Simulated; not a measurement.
# PH− (doublet): one geometry, many settings at distance P1–H2 = 1.305 Å

What do other methods and options give for PH− (doublet) at this geometry, and how long do they take?

Computed with an electronic-structure code, Gaussian basis. Level: the settings change from run to run.

20 further runs of the same task are left out: 1 for a known fault of the program, 16 that didn't finish, 3 set aside as unsound or not needed.

## Step 1: What is computed

The geometry derives from a PBE0/def2-TZVPD stationary point (not a proven minimum). One bond is set to the value named and the two fragments are kept rigid.

2 atoms, charge -1, spin multiplicity 2.

Atoms are counted from 1 here; the program's logs count them from 0.

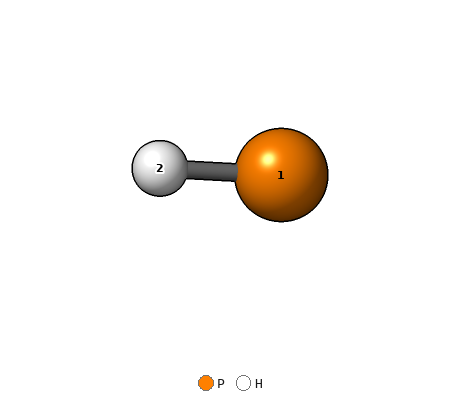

The structure; phosphorus orange, hydrogen white; atoms are numbered from 1 in the order of the file.

## Step 2: HF/pcseg-2

The input, in.yaml:

```yaml
crystal:
  periodic: [false, false, false]
  atoms:
    - {symbol: P, position_ang: [0.000000, 0.000000, 0.000000]}
    - {symbol: H, position_ang: [0.000000, 0.000000, 1.305000]}
basis:
  gaussian: {orbitals: pcseg-2}
total_charge: -1
magnetization: {spin_polarized: true, initial_magnetization: 1}
hamiltonian: {xc: hf}
output: {orbitals: {seedname: orbitals}}
```

The run is started by

```bash
> dft run in.yaml --threads 1 --pin off --events-out ev --progress --plain --max-ram 2393MiB
```

What it wrote:

```text
Functional definition: HF
  name "HF"
  cite "Fock, Z. Phys. 61, 126 (1930) doi:10.1007/BF01340294"
  parent pbe
  exchange = exact_x
  correlation = 0
390 factors; their error is unknown
mean field evaluation 1: about -9285.5766 eV, gradient 8.0e0 eV
mean field evaluation 2: about -9286.1494 eV, gradient 3.0e0 eV
mean field evaluation 4: about -9286.2263 eV, gradient 2.8e-1 eV
mean field evaluation 8: about -9286.2281 eV, gradient 4.3e-2 eV
mean field evaluation 16: about -9286.3733 eV, gradient 1.4e0 eV
mean field -9286.42463914 eV, -341.2698109238 hartree, gradient 1.5e-5 eV, S^2 0.760923; 0 other end points of the search recorded, 0 dependent functions left out
reference -9286.42463914 eV, -341.2698109238 hartree; 9, 8 occupied and 39, 40 virtual orbitals, 390 factors
Total energy: -9286.42463914 eV, -341.2698109238 hartree
```

Run time: 0.15 s. Hardware: 1 thread of Arm Neoverse V2, shared host.

From the report: ⟨S²⟩ of the determinant 0.761 (pure doublet: 0.75).

## Step 3: MRCISD+Q(7,4)/6-31++G**

The input, in.yaml:

```yaml
crystal:
  periodic: [false, false, false]
  atoms:
    - {symbol: P, position_ang: [0.000000, 0.000000, 0.000000]}
    - {symbol: H, position_ang: [0.000000, 0.000000, 1.305000]}
basis:
  gaussian: {orbitals: "6-31++G**"}
total_charge: -1
magnetization: {spin_polarized: false, initial_magnetization: 1}
correlation: {method: fic_mrcisd_q, electrons: outside_noble_gas, active_space: {window: {electrons: 7, orbitals: 4}}}
```

Same command.

What it wrote:

```text
Functional definition: HF
  name "HF"
  cite "Fock, Z. Phys. 61, 126 (1930) doi:10.1007/BF01340294"
  parent pbe
  exchange = exact_x
  correlation = 0
251 factors; integrals over basis functions are off by at most 1.7e-3 eV
mean field evaluation 1: about -9285.0369 eV, gradient 1.2e1 eV
mean field evaluation 2: about -9285.0559 eV, gradient 1.2e1 eV
mean field evaluation 4: about -9285.8797 eV, gradient 1.0e0 eV
mean field evaluation 8: about -9285.8925 eV, gradient 2.2e-1 eV
mean field evaluation 16: about -9285.8927 eV, gradient 2.5e-1 eV
mean field -9285.89299400 eV, -341.2502733253 hartree, gradient 3.9e-6 eV, S^2 0.750000; 2 other end points of the search recorded, 0 dependent functions left out
reference -9285.89299400 eV, -341.2502733253 hartree; 9, 8 occupied and 20, 21 virtual orbitals, 251 factors
state -9285.89299400 eV, -341.2502733253 hartree
contracted CI cycle   1: correlation 0.00000000 eV, 0.0000000000 hartree, residual 1.34e1 eV
contracted CI cycle   2: correlation -2.98579035 eV, -0.1097257715 hartree, residual 2.11e0 eV
contracted CI cycle   3: correlation -3.08159118 eV, -0.1132463870 hartree, residual 5.23e-1 eV
contracted CI cycle   4: correlation -3.08949581 eV, -0.1135368769 hartree, residual 1.58e-1 eV
contracted CI cycle   5: correlation -3.09011298 eV, -0.1135595576 hartree, residual 4.16e-2 eV
contracted CI cycle   6: correlation -3.09016649 eV, -0.1135615240 hartree, residual 1.24e-2 eV
contracted CI cycle   7: correlation -3.09017091 eV, -0.1135616862 hartree, residual 3.47e-3 eV
contracted CI cycle   8: correlation -3.09017118 eV, -0.1135616962 hartree, residual 8.72e-4 eV
contracted CI cycle   9: correlation -3.09017120 eV, -0.1135616969 hartree, residual 2.15e-4 eV
state -9285.89299400 eV, -341.2502733253 hartree; corrected -9289.19693059 eV, -341.3716907555 hartree
Total energy: -9289.19693059 eV, -341.3716907555 hartree
```

Wall time 0.39 s (1 thread of Arm Neoverse V2, shared host).

From the report: 1 determinant; active occupations 2.00, 2.00, 2.00, 1.00.

## Step 4: CASCI(3,2)/def2-mTZVP

The input, in.yaml:

```yaml
crystal:
  periodic: [false, false, false]
  atoms:
    - {symbol: P, position_ang: [0.000000, 0.000000, 0.000000]}
    - {symbol: H, position_ang: [0.000000, 0.000000, 1.305000]}
basis:
  gaussian: {orbitals: def2-mTZVP}
total_charge: -1
magnetization: {spin_polarized: false, initial_magnetization: 1}
correlation: {active_space: {window: {electrons: 3, orbitals: 2}, fixed_orbitals: true}}
output: {forces: true}
```

Same command.

What it wrote:

```text
Functional definition: HF
  name "HF"
  cite "Fock, Z. Phys. 61, 126 (1930) doi:10.1007/BF01340294"
  parent pbe
  exchange = exact_x
  correlation = 0
210 factors; integrals over basis functions are off by at most 8.5e-4 eV
mean field evaluation 1: about -9285.4552 eV, gradient 1.1e1 eV
mean field evaluation 2: about -9285.4563 eV, gradient 1.1e1 eV
mean field evaluation 4: about -9286.0195 eV, gradient 8.4e-1 eV
mean field evaluation 8: about -9286.0244 eV, gradient 6.4e-4 eV
mean field evaluation 16: about -9286.0244 eV, gradient 3.6e-5 eV
mean field -9286.02439222 eV, -341.2551021206 hartree, gradient 1.3e-6 eV, S^2 0.750000; 2 other end points of the search recorded, 0 dependent functions left out
reference -9286.02439222 eV, -341.2551021206 hartree; 9, 8 occupied and 16, 17 virtual orbitals, 210 factors
state -9286.02439222 eV, -341.2551021206 hartree
the calculation of the forces begins
Total energy: -9286.02439222 eV, -341.2551021206 hartree
Atom 0 at     0.000000     0.000000     0.000000 Å, force     0.000000     0.000000    -3.623724 eV/Å
Atom 1 at     0.000000     0.000000     1.305000 Å, force    -0.000000     0.000000     3.623724 eV/Å
Dipole moment:    -0.000000    -0.000000     0.203869 e Å
```

Run time: 0.12 s. Hardware: 1 thread of Arm Neoverse V2, shared host.

From the report: 1 determinant; active occupations 2.00, 1.00. With so small a space the active step adds no correlation: the energy is the mean field's.

## Step 5: FCI/STO-3G

The input, in.yaml:

```yaml
crystal:
  periodic: [false, false, false]
  atoms:
    - {symbol: P, position_ang: [0.000000, 0.000000, 0.000000]}
    - {symbol: H, position_ang: [0.000000, 0.000000, 1.305000]}
basis:
  gaussian: {orbitals: STO-3G, fitting: {mean_field: def2-universal-jkfit}}
total_charge: -1
magnetization: {spin_polarized: false, initial_magnetization: 1}
correlation: {method: fci, electrons: outside_noble_gas}
```

Same command.

What it wrote:

```text
Functional definition: HF
  name "HF"
  cite "Fock, Z. Phys. 61, 126 (1930) doi:10.1007/BF01340294"
  parent pbe
  exchange = exact_x
  correlation = 0
146 factors; integrals over basis functions are off by at most 8.1e-3 eV
mean field evaluation 1: about -9174.1495 eV, gradient 7.8e0 eV
mean field evaluation 2: about -9174.4153 eV, gradient 7.6e-1 eV
mean field evaluation 4: about -9174.4178 eV, gradient 2.9e-6 eV
mean field evaluation 8: about -9174.4177 eV, gradient 1.8e-1 eV
mean field -9174.41780531 eV, -337.1536357015 hartree, gradient 2.9e-6 eV, S^2 0.750000; 2 other end points of the search recorded, 0 dependent functions left out
5 core orbitals not correlated: weight in the atoms' cores, before any rotation towards them, 1.000 or more for the frozen orbitals, at most 0.000 for the correlated occupied ones
reference -9174.41780531 eV, -337.1536357015 hartree; 4, 3 occupied and 1, 2 virtual orbitals, 146 factors
state -9174.88952706 eV, -337.1709711561 hartree
Total energy: -9174.88952706 eV, -337.1709711561 hartree
```

Run time: 0.06 s. Hardware: 1 thread of Arm Neoverse V2, shared host.

From the report: 13 determinants, symmetry B2.

## Step 6: CASCI(1,6)/def2-mTZVP

The input, in.yaml:

```yaml
crystal:
  periodic: [false, false, false]
  atoms:
    - {symbol: P, position_ang: [0.000000, 0.000000, 0.000000]}
    - {symbol: H, position_ang: [0.000000, 0.000000, 1.305000]}
basis:
  gaussian: {orbitals: def2-mTZVP}
total_charge: -1
magnetization: {spin_polarized: false, initial_magnetization: 1}
correlation: {active_space: {window: {electrons: 1, orbitals: 6}, fixed_orbitals: true, states: [{multiplicity: 2, weights: [1, 1]}], root: 0}}
output: {forces: true}
```

Same command.

What it wrote:

```text
Functional definition: HF
  name "HF"
  cite "Fock, Z. Phys. 61, 126 (1930) doi:10.1007/BF01340294"
  parent pbe
  exchange = exact_x
  correlation = 0
350 factors; integrals over basis functions are off by at most 5.9e-8 eV
mean field evaluation 1: about -9285.4553 eV, gradient 1.1e1 eV
mean field evaluation 2: about -9285.4563 eV, gradient 1.1e1 eV
mean field evaluation 4: about -9286.0196 eV, gradient 8.4e-1 eV
mean field evaluation 8: about -9286.0244 eV, gradient 6.5e-4 eV
mean field evaluation 16: about -9286.0244 eV, gradient 3.5e-5 eV
mean field -9286.02439951 eV, -341.2551023886 hartree, gradient 1.4e-6 eV, S^2 0.750000; 2 other end points of the search recorded, 0 dependent functions left out
reference -9286.02439951 eV, -341.2551023886 hartree; 9, 8 occupied and 16, 17 virtual orbitals, 350 factors
state -9286.02439951 eV, -341.2551023886 hartree
state -9279.77886142 eV, -341.0255830972 hartree
the calculation of the forces begins
Total energy: -9286.02439951 eV, -341.2551023886 hartree
Atom 0 at     0.000000     0.000000     0.000000 Å, force     0.000000     0.000000    -3.623717 eV/Å
Atom 1 at     0.000000     0.000000     1.305000 Å, force    -0.000000    -0.000000     3.623717 eV/Å
Dipole moment:    -0.000000    -0.000000     0.203867 e Å
```

Wall time 0.18 s (1 thread of Arm Neoverse V2, shared host).

From the report: 2 determinants; active occupations (of the averaged states) 0.50, 0.50, 0.00, 0.00, 0.00, 0.00. With so small a space the active step adds no correlation: the energy is the mean field's.

## Step 7: MRCISD+Q(relaxed)(5,3)/6-31++G**

The input, in.yaml:

```yaml
crystal:
  periodic: [false, false, false]
  atoms:
    - {symbol: P, position_ang: [0.000000, 0.000000, 0.000000]}
    - {symbol: H, position_ang: [0.000000, 0.000000, 1.305000]}
basis:
  gaussian: {orbitals: "6-31++G**"}
total_charge: -1
magnetization: {spin_polarized: false, initial_magnetization: 1}
correlation: {method: fic_mrcisd_q_relaxed, electrons: valence, active_space: {window: {electrons: 5, orbitals: 3}}}
scf: {lower_state_search: off}
```

Same command.

What it wrote:

```text
Functional definition: HF
  name "HF"
  cite "Fock, Z. Phys. 61, 126 (1930) doi:10.1007/BF01340294"
  parent pbe
  exchange = exact_x
  correlation = 0
these checks for a lower state are left out or cut short: stability, starts, cluster_reference, orbital_swaps, neighbouring_geometries, increment
251 factors; integrals over basis functions are off by at most 1.7e-3 eV
mean field evaluation 1: about -9285.0369 eV, gradient 1.2e1 eV
mean field evaluation 2: about -9285.0559 eV, gradient 1.2e1 eV
mean field evaluation 4: about -9285.8797 eV, gradient 1.0e0 eV
mean field evaluation 8: about -9285.8925 eV, gradient 2.2e-1 eV
mean field -9285.89299400 eV, -341.2502733253 hartree, gradient 3.9e-6 eV, S^2 0.750000; 0 other end points of the search recorded, 0 dependent functions left out
reference -9285.89299400 eV, -341.2502733253 hartree; 9, 8 occupied and 20, 21 virtual orbitals, 251 factors
state -9285.89299400 eV, -341.2502733253 hartree
contracted CI cycle   1: correlation 0.00000000 eV, 0.0000000000 hartree, residual 1.34e1 eV
contracted CI cycle   2: correlation -2.99694924 eV, -0.1101358533 hartree, residual 1.91e0 eV
contracted CI cycle   3: correlation -3.08316482 eV, -0.1133042174 hartree, residual 4.62e-1 eV
contracted CI cycle   4: correlation -3.08935425 eV, -0.1135316748 hartree, residual 1.54e-1 eV
contracted CI cycle   5: correlation -3.08990305 eV, -0.1135518427 hartree, residual 3.83e-2 eV
contracted CI cycle   6: correlation -3.08994447 eV, -0.1135533648 hartree, residual 1.09e-2 eV
contracted CI cycle   7: correlation -3.08994814 eV, -0.1135534996 hartree, residual 3.62e-3 eV
contracted CI cycle   8: correlation -3.08994846 eV, -0.1135535115 hartree, residual 1.06e-3 eV
contracted CI cycle   9: correlation -3.08994849 eV, -0.1135535126 hartree, residual 3.25e-4 eV
state -9285.89299400 eV, -341.2502733253 hartree; corrected -9289.19668074 eV, -341.3716815735 hartree
WARN: 2 active orbitals are nearly empty or full. The corrections depend on them more than the energy does, and are more stable in an active space without them
Total energy: -9289.19668074 eV, -341.3716815735 hartree
Checks for a lower state left out: stability, starts, cluster_reference, orbital_swaps, neighbouring_geometries, increment
```

Run time: 0.33 s. Hardware: 1 thread of Arm Neoverse V2, shared host.

From the report: 1 determinant; active occupations 2.00, 2.00, 1.00. The report marks this result as in doubt.

## Step 8: CISD/STO-3G

The input, in.yaml:

```yaml
crystal:
  periodic: [false, false, false]
  atoms:
    - {symbol: P, position_ang: [0.000000, 0.000000, 0.000000]}
    - {symbol: H, position_ang: [0.000000, 0.000000, 1.305000]}
basis:
  gaussian: {orbitals: STO-3G}
total_charge: -1
magnetization: {spin_polarized: false, initial_magnetization: 1}
correlation: {active_space: {ras: {orbitals: [8, 1, 1], electrons: 17, max_holes: 2, max_particles: 2}, fixed_orbitals: true}}
```

The command is unchanged.

What it wrote:

```text
Functional definition: HF
  name "HF"
  cite "Fock, Z. Phys. 61, 126 (1930) doi:10.1007/BF01340294"
  parent pbe
  exchange = exact_x
  correlation = 0
102 factors; integrals over basis functions are off by at most 1.7e-5 eV
mean field evaluation 1: about -9174.1370 eV, gradient 7.8e0 eV
mean field evaluation 2: about -9174.1416 eV, gradient 7.9e0 eV
mean field evaluation 4: about -9174.4124 eV, gradient 3.5e-2 eV
mean field evaluation 8: about -9174.4123 eV, gradient 3.8e-6 eV
mean field evaluation 16: about -9174.4123 eV, gradient 3.8e-6 eV
mean field -9174.41226567 eV, -337.1534321235 hartree, gradient 3.8e-6 eV, S^2 0.750000; 2 other end points of the search recorded, 0 dependent functions left out
reference -9174.41226567 eV, -337.1534321235 hartree; 9, 8 occupied and 1, 2 virtual orbitals, 102 factors
state -9174.89916715 eV, -337.1713254227 hartree
Total energy: -9174.89916715 eV, -337.1713254227 hartree
```

It took 0.06 s on 1 thread of Arm Neoverse V2, shared host.

From the report: 74 determinants.

## Step 9: CCSDT on ROHF/6-31++G**

The input, in.yaml:

```yaml
crystal:
  periodic: [false, false, false]
  atoms:
    - {symbol: P, position_ang: [0.000000, 0.000000, 0.000000]}
    - {symbol: H, position_ang: [0.000000, 0.000000, 1.305000]}
basis:
  gaussian: {orbitals: "6-31++G**"}
total_charge: -1
magnetization: {spin_polarized: false, initial_magnetization: 1}
correlation: {method: ccsdt, electrons: all}
accuracy: high
scf: {lower_state_search: off}
output: {forces: true}
```

The command is unchanged.

What it wrote:

```text
Functional definition: HF
  name "HF"
  cite "Fock, Z. Phys. 61, 126 (1930) doi:10.1007/BF01340294"
  parent pbe
  exchange = exact_x
  correlation = 0
these checks for a lower state are left out or cut short: starts, cluster_reference, orbital_swaps, neighbouring_geometries, increment
442 factors; integrals over basis functions are off by at most 4.1e-9 eV
mean field evaluation 1: about -9285.0329 eV, gradient 1.2e1 eV
mean field evaluation 2: about -9285.0578 eV, gradient 1.2e1 eV
mean field evaluation 4: about -9285.8799 eV, gradient 1.0e0 eV
mean field evaluation 8: about -9285.8925 eV, gradient 2.2e-1 eV
mean field evaluation 16: about -9285.8930 eV, gradient 1.5e-8 eV
mean field -9285.89300632 eV, -341.2502737779 hartree, gradient 1.5e-8 eV, S^2 0.750000; 0 other end points of the search recorded, 0 dependent functions left out
reference -9285.89300632 eV, -341.2502737779 hartree; 9, 8 occupied and 20, 21 virtual orbitals, 442 factors
second order -2.95755944 eV of doubles, -0.04923092 eV of singles
cycle   1  -3.37993988 eV  change   -3.7e-1 eV  update   5.6e-2
cycle   2  -3.59703566 eV  change   -2.2e-1 eV  update   2.6e-2
cycle   3  -3.62627494 eV  change   -2.9e-2 eV  update   1.3e-2
cycle   4  -3.62675708 eV  change   -4.8e-4 eV  update   6.3e-3
cycle   5  -3.62855856 eV  change   -1.8e-3 eV  update   3.3e-3
cycle   6  -3.62785271 eV  change    7.1e-4 eV  update   2.0e-3
cycle   7  -3.62878424 eV  change   -9.3e-4 eV  update   1.1e-3
cycle   8  -3.62965811 eV  change   -8.7e-4 eV  update   6.3e-4
cycle   9  -3.62930936 eV  change    3.5e-4 eV  update   2.4e-4
cycle  10  -3.62935432 eV  change   -4.5e-5 eV  update   1.0e-4
cycle  11  -3.62940591 eV  change   -5.2e-5 eV  update   4.2e-5
cycle  12  -3.62943332 eV  change   -2.7e-5 eV  update   2.0e-5
cycle  13  -3.62944465 eV  change   -1.1e-5 eV  update   9.2e-6
cycle  14  -3.62943556 eV  change    9.1e-6 eV  update   4.4e-6
cycle  15  -3.62943328 eV  change    2.3e-6 eV  update   2.2e-6
cycle  16  -3.62943486 eV  change   -1.6e-6 eV  update   9.4e-7
cycle  17  -3.62943531 eV  change   -4.5e-7 eV  update   3.9e-7
cycle  18  -3.62943534 eV  change   -3.1e-8 eV  update   1.5e-7
cycle  19  -3.62943537 eV  change   -3.6e-8 eV  update   6.5e-8
cycle  20  -3.62943532 eV  change    5.0e-8 eV  update   3.0e-8
cycle  21  -3.62943531 eV  change    1.2e-8 eV  update   2.0e-8
cycle  22  -3.62943532 eV  change   -5.9e-9 eV  update   1.8e-8
cycle  23  -3.62943532 eV  change   -1.3e-9 eV  update   1.2e-8
cycle  24  -3.62943532 eV  change   -4.6e-9 eV  update   7.7e-9
cycle  25  -3.62943532 eV  change   -2.8e-9 eV  update   3.6e-9
cycle  26  -3.62943533 eV  change   -1.7e-9 eV  update   1.6e-9
cycle  27  -3.62943533 eV  change  -2.6e-10 eV  update  7.5e-10
the calculation of the forces begins
Total energy: -9289.52244164 eV, -341.3836530660 hartree
Atom 0 at     0.000000     0.000000     0.000000 Å, force    -0.000000     0.000000    -3.537445 eV/Å
Atom 1 at     0.000000     0.000000     1.305000 Å, force     0.000000    -0.000000     3.537445 eV/Å
Dipole moment:    -0.000000     0.000000     0.215531 e Å
Checks for a lower state left out: starts, cluster_reference, orbital_swaps, neighbouring_geometries, increment
```

It took 1.9 min on 1 thread of Arm Neoverse V2, shared host; peak memory 1.2 GiB.

From the report: correlation -3.6294 eV; T1 0.014; largest double amplitude 0.07.

## Step 10: The runs in one table

Where basis and cores are those of an earlier FCI/6-31++G** run (-9289.2203 eV), and the state is the same kind, the miss against it is given. † marks a result that the program doubts.

| level | correlated | functions | energy (eV) | from FCI (meV) | time |
| --- | --- | --- | --- | --- | --- |
| HF/pcseg-2 |  | 48 | -9286.4246 |  | 0.15 s |
| MRCISD+Q(7,4)/6-31++G** | outside noble gas | 29 | -9289.1969 | 23.4 | 0.39 s |
| CASCI(3,2)/def2-mTZVP |  | 25 | -9286.0244 |  | 0.12 s |
| FCI/STO-3G | outside noble gas | 10 | -9174.8895 |  | 0.06 s |
| CASCI(1,6)/def2-mTZVP (lowest root of an average) |  | 25 | -9286.0244 |  | 0.18 s |
| MRCISD+Q(relaxed)(5,3)/6-31++G** † | valence | 29 | -9289.1967 |  | 0.33 s |
| CISD/STO-3G | all | 10 | -9174.8992 |  | 0.06 s |
| CCSDT on ROHF/6-31++G** | all | 29 | -9289.5224 |  | 1.9 min |

## Step 11: Summary of results

| quantity | value |
| --- | --- |
| runs | 8 |
| quickest | FCI/STO-3G, 0.06 s |
| slowest | CCSDT on ROHF/6-31++G**, 1.9 min |

In words: Total energies in different bases, with other cores or another treatment of relativity can't be set against each other. CCSDT on ROHF/6-31++G** took 1926 times as long as FCI/STO-3G; the jobs differ in more than the method.
